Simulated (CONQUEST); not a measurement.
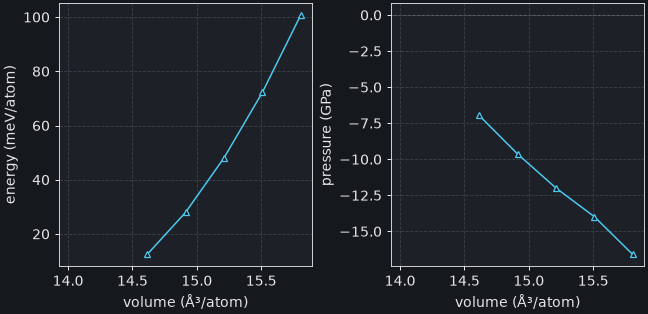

The plot gives the computed energy and pressure against volume for ZrPbO₃, space group Pm-3m (No. 221).

Cell as given: a = 4.209 Å, b = 4.209 Å, c = 4.209 Å, α = 90.00°, β = 90.00°, γ = 90.00°; 5 atoms.

Computed with CONQUEST 1.3: DFT in numerical atomic orbitals with pseudopotentials, no spin polarisation; energies at scaled volumes of the given cell, shape and fractions fixed, counted from the fit's minimum, third-order Birch-Murnaghan fit. Level: LDA.

- k mesh: 6×6×6
- occupations: Fermi–Dirac
- smearing width: 0.05 eV
- potentials: PseudoDojo NC LDA
- program settings: basis DZP, grid points 48,48,48

The points at volume 14.02 Å³/atom and 14.32 Å³/atom are left out of the plot. What values does the calculation give there?

| volume (Å³/atom) | energy (meV/atom) | pressure (GPa) |
| --- | --- | --- |
| 14.02 | 0 | 0.93 |
| 14.32 | 3 | −3.49 |

Keep in mind: the fit and the printed pressures don't fully agree, or the minimum lies near the end of the range; spin-orbit coupling left out, heavy elements.

Cost: the LDA equation of state behind this took 17 min (wall time) on one thread of Intel Xeon Platinum 8488C (Sapphire Rapids). The host was shared with other jobs.
